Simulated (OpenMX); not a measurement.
## Electronic structure of CrSBr in real space

Input

```
System.CurrrentDirectory             ./
System.Name                          CrSBr
DATA.PATH                            ./DFT_DATA13
level.of.stdout                      1
level.of.fileout                     1
Species.Number                       3
<Definition.of.Atomic.Species
  Br  Br7.0-s3p2d2           Br_PBE13
  Cr  Cr6.0-s3p2d2           Cr_PBE13
  S   S7.0-s2p2d1f1          S_PBE13
Definition.of.Atomic.Species>

Atoms.Number                         6
Atoms.SpeciesAndCoordinates.Unit     FRAC
<Atoms.SpeciesAndCoordinates
    1  Br    0.5081990000    0.5059030000    0.3386680000   3.500  3.500
    2  Br    0.0038850000   -0.0075520000    0.6628280000   3.500  3.500
    3  Cr   -0.0067000000    0.4926290000    0.1295340000   8.500  5.500
    4  Cr    0.4812820000   -0.0133100000    0.8755940000   8.500  5.500
    5  S    -0.0099430000   -0.0105310000    0.0714440000   3.000  3.000
    6  S     0.5043800000    0.4999750000    0.9316930000   3.000  3.000
Atoms.SpeciesAndCoordinates>

Atoms.UnitVectors.Unit               Ang
<Atoms.UnitVectors
     3.5404561400    0.0000000000    0.0000000000
     0.0000000000    4.7554718500    0.0000000000
     0.0000000000    0.0000000000    8.3940423500
Atoms.UnitVectors>

scf.XcType                           GGA-PBE
scf.SpinPolarization                 on
scf.ElectronicTemperature            580.226
scf.energycutoff                     400.0
scf.maxIter                          160
scf.EigenvalueSolver                 band
scf.Kgrid                            9 7 3
scf.Mixing.Type                      rmm-diisk
scf.Init.Mixing.Weight               0.01
scf.Min.Mixing.Weight                0.001
scf.Max.Mixing.Weight                0.2
scf.Mixing.History                   40
scf.Mixing.StartPulay                15
scf.criterion                        1.0e-8
scf.stress.tensor                    on
MD.Type                              nomd
```

Command:

```sh
openmx CrSBr.dat -nt 1 > CrSBr.std
```

Below, planes, directions and counts refer to the conventional cell (a = 3.54 Å, b = 4.76 Å, c = 8.39 Å, α = 90.00°, β = 90.00°, γ = 90.00°).

Space group P1; a structure from a database of computed crystals, not necessarily the ambient phase; changed on purpose from its base cell (atoms moved at random by about 0.05 A); not relaxed (largest force 0.8 eV/Å); spin-polarised.

Computed with OpenMX 3.8.5, OpenMX Kohn-Sham DFT of a periodic cell, PBE, OpenMX 2013 PBE set.

The density is the valence pseudo-density of a pseudopotential calculation; it isn't the true density close to the nuclei.

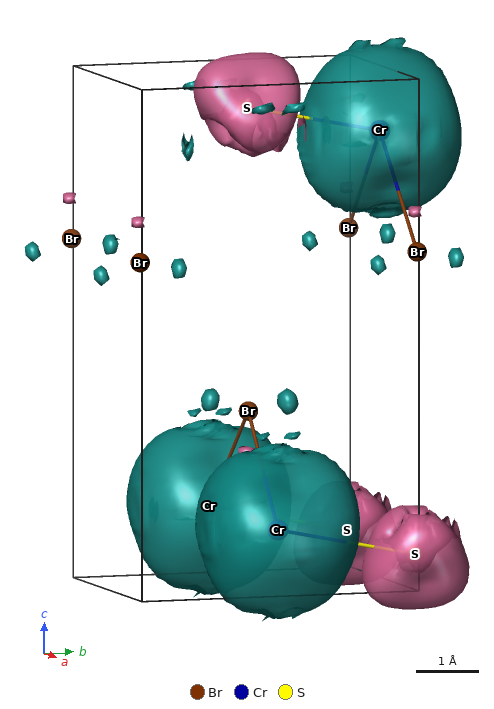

Figure 1. Isosurfaces of the spin density (up minus down) at +0.03 (teal) and −0.03 e/Å³ (pink), seen slightly off an axis. Sticks mark near contacts.

Describe the spin distribution.

The spin density sits on Cr: +3.3 μB (×2) in one cell of 6 atoms, with smaller moments on S (up to −0.26 μB): parallel moments (a ferromagnetic arrangement) in this solution. The cell of the calculation (6 atoms) carries 6.0 μB of net spin moment.

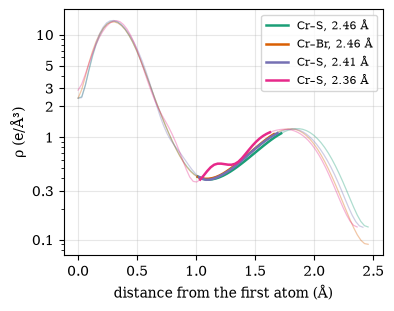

Figure 2. Valence charge density (pseudo) along straight lines between neighbouring atoms. Thin, pale parts lie inside the atomic spheres.

Compare the contacts.

Cr–S (2.46 Å): the density is about 0.42 e/Å³ at the midpoint.
Cr–Br (2.46 Å): ρ at the midpoint is about 0.44 e/Å³, with its minimum of 0.39 e/Å³ about 1.1 Å from Cr.
Cr–S (2.41 Å): ρ is about 0.42 e/Å³ halfway.
Cr–S (2.36 Å): ρ is about 0.55 e/Å³ halfway.

Metal or insulator at this level of theory?

It is gapped, with a Kohn–Sham gap of 0.28 eV on the k-point mesh, an upper bound to the gap of this method.

Time and hardware: the PBE single point behind this (6 atoms in its input) took 8 min of wall time on one thread of Arm Neoverse V2. The host was shared, so the time is rough.
